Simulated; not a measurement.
## Run report: C3H2S, single-point calculation

The run: single-point calculation of C3H2S. Method and program: RHF-CCSD(T), frozen core/def2-TZVPP.

The geometry comes from this level: PBE0-D4/def2-TZVP.

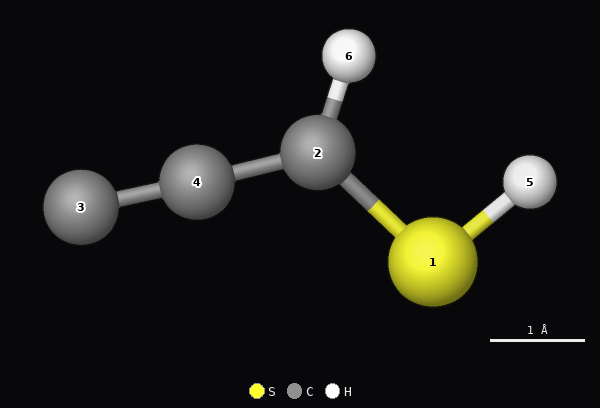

Figure 1. The structure (ball-and-stick view, seen at a tilt; atoms are numbered from 1 in the order of the input).

### The input
```yaml
crystal:
  periodic: [false, false, false]
  atoms:
    - {symbol: S, position_ang: [-1.341476, 0.112286, -1.247596]}
    - {symbol: C, position_ang: [-0.203879, 0.671176, -0.102117]}
    - {symbol: C, position_ang: [1.501999, -0.882335, 1.103786]}
    - {symbol: C, position_ang: [0.663270, -0.138458, 0.506780]}
    - {symbol: H, position_ang: [-1.908496, 1.304090, -1.505045]}
    - {symbol: H, position_ang: [-0.223483, 1.739291, 0.108645]}
basis:
  gaussian: {orbitals: def2-TZVPP}
correlation: {method: ccsd_t}
```

Machine: 2 threads of Arm Neoverse V1, 23 GiB of memory available, shared host.

Launched with:
```bash
dft run in.yaml --threads 2 --pin off --events-out ev --progress --plain --max-ram 4352MiB
```

### Log
```
Functional definition: HF
  name "HF"
  cite "Fock, Z. Phys. 61, 126 (1930) doi:10.1007/BF01340294"
  parent pbe
  exchange = exact_x
  correlation = 0
980 factors; integrals over basis functions are off by at most 8.1e-4 eV
mean field evaluation 1: about -13932.7776 eV, gradient 3.3e1 eV
mean field evaluation 2: about -13933.0496 eV, gradient 3.3e1 eV
mean field evaluation 4: about -13937.0999 eV, gradient 5.0e0 eV
mean field evaluation 8: about -13937.2823 eV, gradient 1.0e0 eV
mean field evaluation 16: about -13937.2998 eV, gradient 2.9e-6 eV
mean field evaluation 32: about -13927.0467 eV, gradient 2.9e1 eV
mean field -13937.29976110 eV, -512.1863191793 hartree, gradient 3.3e-6 eV, S^2 0.000000; 0 other end points of the search recorded, 0 dependent functions left out; unrestricted orbitals would lower it
8 core orbitals not correlated: weight in the atoms' cores, before any rotation towards them, 1.000 or more for the frozen orbitals, at most 0.000 for the correlated occupied ones
reference -13937.29976110 eV, -512.1863191793 hartree; 10, 10 occupied and 145, 145 virtual orbitals, 980 factors
second order -16.51070434 eV of doubles, -0.00000000 eV of singles
cycle   1  -16.68268516 eV  change   -1.7e-1 eV  update   1.3e-1
cycle   2  -17.22945960 eV  change   -5.5e-1 eV  update   4.3e-2
cycle   3  -17.38679390 eV  change   -1.6e-1 eV  update   2.5e-2
cycle   4  -17.38129073 eV  change    5.5e-3 eV  update   7.7e-3
cycle   5  -17.37693130 eV  change    4.4e-3 eV  update   4.9e-3
cycle   6  -17.37761454 eV  change   -6.8e-4 eV  update   2.1e-3
cycle   7  -17.37702098 eV  change    5.9e-4 eV  update   1.1e-3
cycle   8  -17.37689372 eV  change    1.3e-4 eV  update   4.2e-4
cycle   9  -17.37699649 eV  change   -1.0e-4 eV  update   1.6e-4
cycle  10  -17.37692097 eV  change    7.6e-5 eV  update   6.2e-5
cycle  11  -17.37692053 eV  change    4.4e-7 eV  update   2.2e-5
```

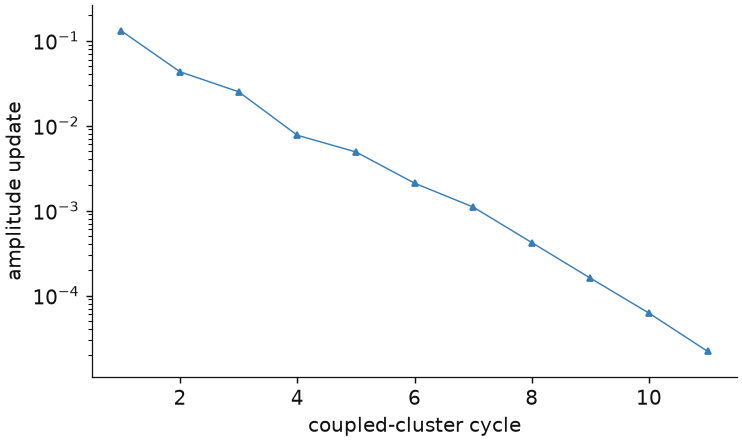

Figure 2. Convergence of the coupled-cluster equations: amplitude update against the coupled-cluster cycle. The residual falls at every step.

```
perturbative correction -1.03270682 eV, -0.0379512757 hartree
Total energy: -13955.70938845 eV, -512.8628605059 hartree
```

### Results in brief

```csv
quantity,value
outcome,converged
total energy,−13955.7094 eV
mean-field energy,−13937.2998 eV
CCSD correlation,−17.3769 eV
(T) correction,−1.0327 eV
T1 diagnostic,0.021
SCF solution under orbital rotations,stable within restricted orbitals
wall time,24 s (CPU time 47 s)
peak memory,1.2 GiB
```
